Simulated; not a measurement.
# The refractive index n and extinction coefficient k of Ga₂CdSe₄

Ga₂CdSe₄ in the tetragonal space group I4̄; a = 5.743 Å and c = 10.730 Å. The response was computed with PBEsol and spin–orbit coupling, from independent transitions between the bands, on a mesh of 8 × 8 × 8 k-points with the bands interpolated in between, with Gaussian lines of 0.17 eV full width. The curves follow from the dielectric function for the field along the optic axis.

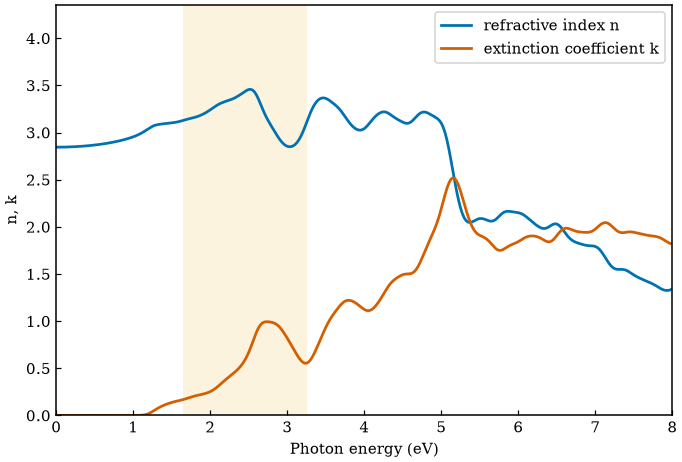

Far below the gap n is 2.84, and at 0.8 eV it has grown to 2.91. The smallest vertical gap is 1.23 eV. k, which sets how fast the wave dies away, is largest at 5.2 eV (2.52). Visible light is shaded.

The attraction between electron and hole is left out; it would move strength to lower energies. Local fields are left out too. The gap of PBEsol is as a rule too small: direct transitions that show just above it here may need more energy in the real crystal.

Measured cost: 22 min on 8 threads of Arm Neoverse V2, shared host (SCF, optical response and bands, PBEsol, spin-orbit, CdGa2Se4, 7 atoms, k-mesh 6×6×6, cutoff 420 eV, dense mesh 8×8×8).
